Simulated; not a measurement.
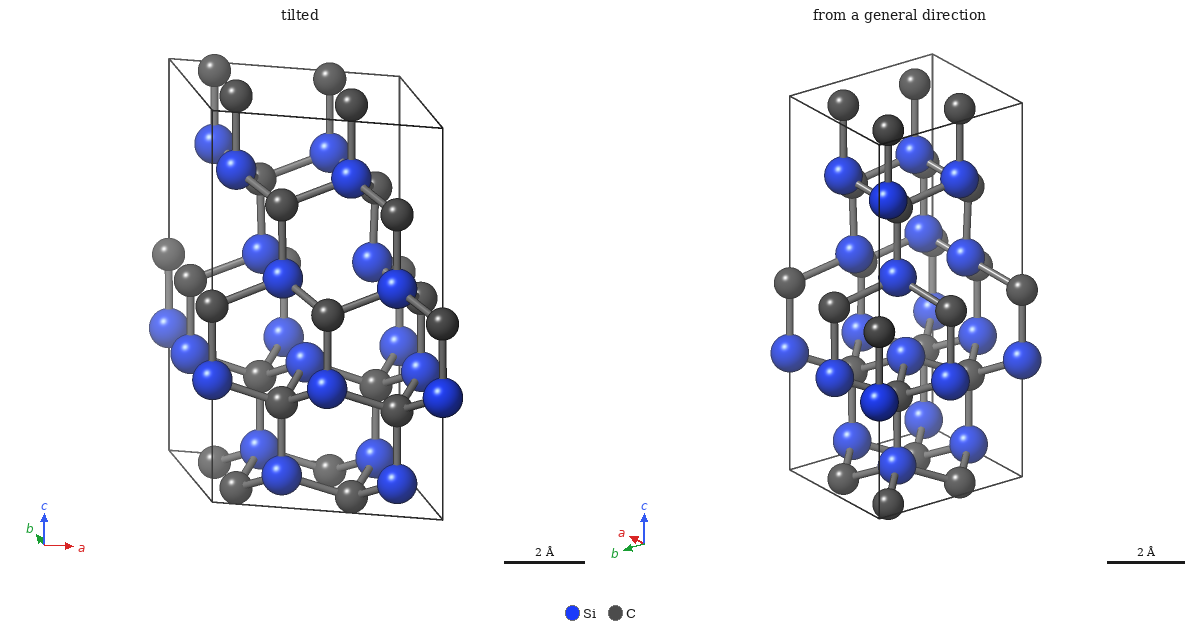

An orthographic ball-and-stick view of the structure, slightly off an axis and from a general direction. The wireframe shows the supercell. The host is SiC, in a cell of 32 sites, and the cell carries a charge of -1.

Question: Identify the point defect.

Answer: A carbon vacancy. Around the empty site lie four Si at about 1.8 to 1.9 Å.

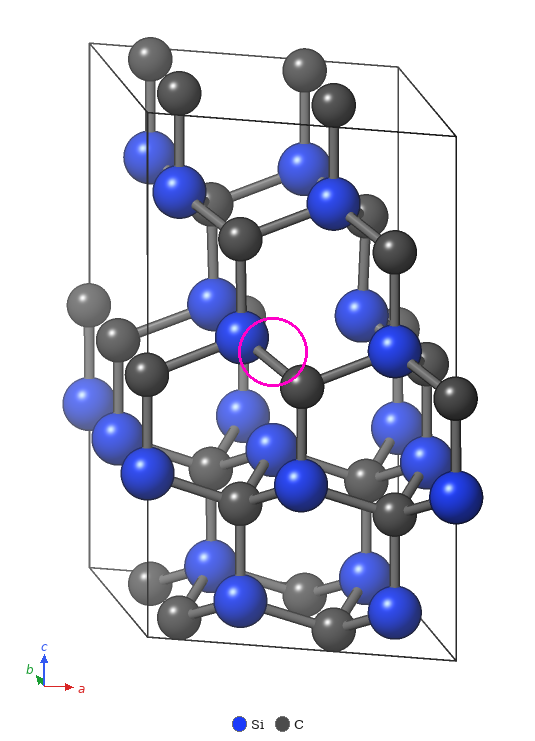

The same cell with a ring at the defect's site.

The atoms were relaxed in the host's cell with DFT r2SCAN, scalar-relativistic, plane waves, PAW.

Time and hardware: the r2SCAN relaxation behind this took 22 s (wall time) on 8 threads of Intel Xeon Platinum 8488C (Sapphire Rapids). Shared machine; development build.
